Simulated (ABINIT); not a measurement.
# BP (F-43m): the gap against temperature, part 2 of 2

Wanted: the electron-phonon correction to the gap of BP (F-43m).

ABINIT 10.8.3; DFT LDA, scalar-relativistic, plane waves, PseudoDojo norm-conserving pseudopotentials.

So far. Step 8 (Interpolated phonon bands): All branches are real along the path. Step 9 (Density of states): At 300 K the heat capacity has reached 58 % of the Dulong-Petit value. The relaxed cell has a = 4.487 Å (conventional setting).

## 12. Band edges against temperature (continued)

Electron-phonon part alone, no thermal expansion. The change of the gap by temperature:

| temperature (K) | on the mass shell (meV) | linearised quasiparticle (meV) |
| --- | --- | --- |
| 0 | -116 | -110 |
| 100 | -116 | -110 |
| 200 | -117 | -112 |
| 300 | -124 | -118 |
| 400 | -134 | -127 |
| 500 | -147 | -138 |
| 600 | -162 | -150 |
| 700 | -177 | -163 |
| 800 | -193 | -176 |

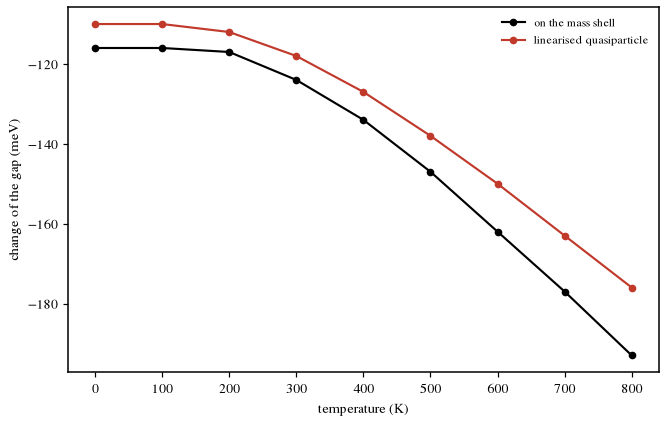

Change of the gap, plotted against temperature.

At 0 K, on the mass shell, the valence top moves by +75 meV and the conduction bottom by -41 meV; Fan and Debye-Waller terms largely cancel.

## 13. Band edges against temperature

The sum is carried to a 12×12×12 mesh with interpolated potentials, at a broadening of 0.1 eV.

Contents of zpr.abi:

```
# electron-phonon self-energy
optdriver 7
eph_task 4
getwfk_filepath "nscfo_WFK"
getddb_filepath "all_DDB"
getdvdb_filepath "all_DVDB"
getpot_filepath "gso_POT"
eph_stern 1
ddb_ngqpt 4 4 4
eph_ngqpt_fine 12 12 12
eph_intmeth 1
zcut 0.1 eV
tmesh 0.0 100.0 9
gw_qprange 0
symsigma 1
eph_np_pqbks 1 16 1 1 1
dipquad 0
quadquad 0
prtphdos 0
ph_nqpath 0

# basis, mesh and filling
ecut 34.0
ngkpt 24 24 24
nshiftk 1
shiftk 0.0 0.0 0.0
istwfk *1
occopt 1
nband 10
nstep 100
diemac 9.0
prtebands 0
prtgsr 0
useylm 1

# cell and atoms
acell 5.995999681 5.995999681 5.995999681
rprim 
    -0.7071067812 0.0 0.7071067812
    0.0 0.7071067812 0.7071067812
    -0.7071067812 0.7071067812 0.0
ntypat 2
znucl 5 15
natom 2
typat 1 2
xred 
    0.0 0.0 0.0
    0.25 0.25 0.25
pp_dirpath "./pseudo"
pseudos "B.upf, P.upf"
```

On the command line:

```console
$ OMP_NUM_THREADS=1 mpirun -n 16 abinit zpr.abi > zpr.log
```

Wall time 9.9 s (16 MPI ranks of Arm Neoverse V2, shared host); 2.6 min of CPU time.

Read from the output:

```yaml
zero_point_shift_of_the_gap: -100 meV
shift_of_the_gap_at_300_k: -116 meV
```

At zero temperature. Terms at the band edges:

| edge | k (fractions) | Kohn-Sham level (eV) | Fan (meV) | Debye-Waller (meV) | sum (meV) | Z |
| --- | --- | --- | --- | --- | --- | --- |
| valence top | 0 0 0 | 7.657 | -732 | 789 | 57 | 0.943 |
| conduction bottom | 0.41667 0.41667 0 | 8.814 | -231 | 188 | -43 | 0.969 |

At 0 K, on the mass shell, the valence top moves by +57 meV and the conduction bottom by -43 meV; Fan and Debye-Waller terms largely cancel.

## 14. Band edges against temperature

The sum is carried to a 24×24×24 mesh with interpolated potentials, at a broadening of 0.1 eV.

Edit zpr.abi of step 13 so:

```diff
@@ -9,3 +9,3 @@
 ddb_ngqpt 4 4 4
-eph_ngqpt_fine 12 12 12
+eph_ngqpt_fine 24 24 24
 eph_intmeth 1
```

It took 37 s on 16 MPI ranks; 9.9 min of CPU time.

Numbers from this step:

```yaml
shift_of_the_gap_at_300_k: -117 meV
```

At zero temperature. Terms at the band edges:

| edge | k (fractions) | Kohn-Sham level (eV) | Fan (meV) | Debye-Waller (meV) | sum (meV) | Z |
| --- | --- | --- | --- | --- | --- | --- |
| valence top | 0 0 0 | 7.657 | -734 | 791 | 57 | 0.942 |
| conduction bottom | 0.41667 0.41667 0 | 8.814 | -232 | 188 | -43 | 0.966 |

At 0 K, on the mass shell, the valence top moves by +57 meV and the conduction bottom by -43 meV; Fan and Debye-Waller terms largely cancel.

## 15. Electron-phonon self-energy

On the same mesh the broadening is made smaller; the limit of no broadening needs ever denser meshes.

Edit zpr.abi of step 14 so:

```diff
@@ -11,3 +11,3 @@
 eph_intmeth 1
-zcut 0.1 eV
+zcut 0.02 eV
 tmesh 0.0 100.0 9
```

Wall time 38 s (16 MPI ranks); 10 min of CPU time.

This step gave:

* zero-point shift of the gap: -103 meV
* shift of the gap at 300 K: -120 meV

At zero temperature. Terms at the band edges:

| edge | k (fractions) | Kohn-Sham level (eV) | Fan (meV) | Debye-Waller (meV) | sum (meV) | Z |
| --- | --- | --- | --- | --- | --- | --- |
| valence top | 0 0 0 | 7.657 | -733 | 791 | 59 | 0.928 |
| conduction bottom | 0.41667 0.41667 0 | 8.814 | -232 | 188 | -44 | 0.959 |

At 0 K, on the mass shell, the valence top moves by +59 meV and the conduction bottom by -44 meV; Fan and Debye-Waller terms largely cancel.

## 16. The sums compared

A converged shift doesn't depend on mesh or broadening.

On the mass shell; meshes finer than the solved one use interpolated potentials. Shifts by mesh:

| q mesh of the sum | broadening (eV) | shift at 0 K (meV) | shift at 300 K (meV) | CPU time (s) |
| --- | --- | --- | --- | --- |
| 4x4x4 | 0.1 | -116 | -124 | 47.3 |
| 12x12x12 | 0.1 | -100 | -116 | 155.8 |
| 24x24x24 | 0.1 | -100 | -117 | 593.5 |
| 24x24x24 | 0.02 | -103 | -120 | 600.2 |

## 17. What came out

* space group after relaxation: F-43m
* volume per atom: 11.3 Å³
* highest optical zone-centre mode (no LO-TO term): 821.1 cm⁻¹
* highest mode moved by the LO-TO term: 828.6 cm⁻¹
* mean high-frequency dielectric constant: 9.16
* largest Born charge in size (third of the trace): 0.644 e
* mean static dielectric constant: 9.33
* q mesh: 4×4×4
* lowest mode on the q mesh (acoustic ones at the zone centre apart): 179.0 cm⁻¹
* zero-point energy per atom: 102.9 meV
* heat capacity at 300 K: 14.5 J/(mol atoms K)
* vibrational entropy at 300 K: 9.84 J/(mol atoms K)
* Kohn-Sham gap on the mesh: 1.16 eV
* zero-point shift of the gap: -103 meV
* shift of the gap at 300 K: -120 meV
* imaginary modes on the q mesh: none

What this shows: Electron-phonon coupling alone, on the mass shell and without the expansion of the lattice, changes the 1.16 eV Kohn-Sham gap of BP (F-43m) by -103 meV at 0 K and by -120 meV at 300 K, in the last sum; the other sums gave -116, -100 and -100 meV at 0 K. At the LDA level the optical modes of BP (F-43m) at the zone centre (no LO-TO term) lie at 821 cm⁻¹. Along the directions run, the highest mode that the macroscopic field moves lies at 829 cm⁻¹. Lattice motion raises the mean dielectric constant from 9.160 to 9.326. The Lyddane-Sachs-Teller relation holds: (ωLO/ωTO)² is 1.02 and ε₀/ε∞ is 1.02. These are harmonic frequencies at zero temperature: anharmonic shifts and linewidths and thermal expansion are left out.

Computed beside measured:

| quantity | measured | LDA PseudoDojo norm-conserving, ABINIT |
| --- | --- | --- |
| lattice constant a (Å) | 4.5383 | 4.487 (-1.1 %) |
| Raman mode, TO at Gamma (T2), ambient … (cm⁻¹) | 794 | 821 (+3.4 %) |

Measured values from arxiv:1906.04101 (2019) and arxiv:1505.05714 (2015).

Verdict: The lattice constant a is off by -1.1 %: fair agreement. The Raman mode is off by +3.4 %: fair agreement. The grades are ours: good and fair within 0.7 and 1.5 % for the lattice constant a and 3 and 7 % for the Raman mode. For lattice constants and Raman mode the calculation has a static lattice, without zero-point motion or thermal expansion (measured at up to 300 K).

[Host names and launcher messages were left out of these logs when they were recorded.]

[Logs are printed without paths, hosts, clocks, repeated set-up lines and the standing remarks that a program may print on its own settings, such as how far it seeks lower states.]

[Hosts, paths, dates, database ids (printed as entryN), source tags and the programs' standing remarks are cut or masked in the printed files.]
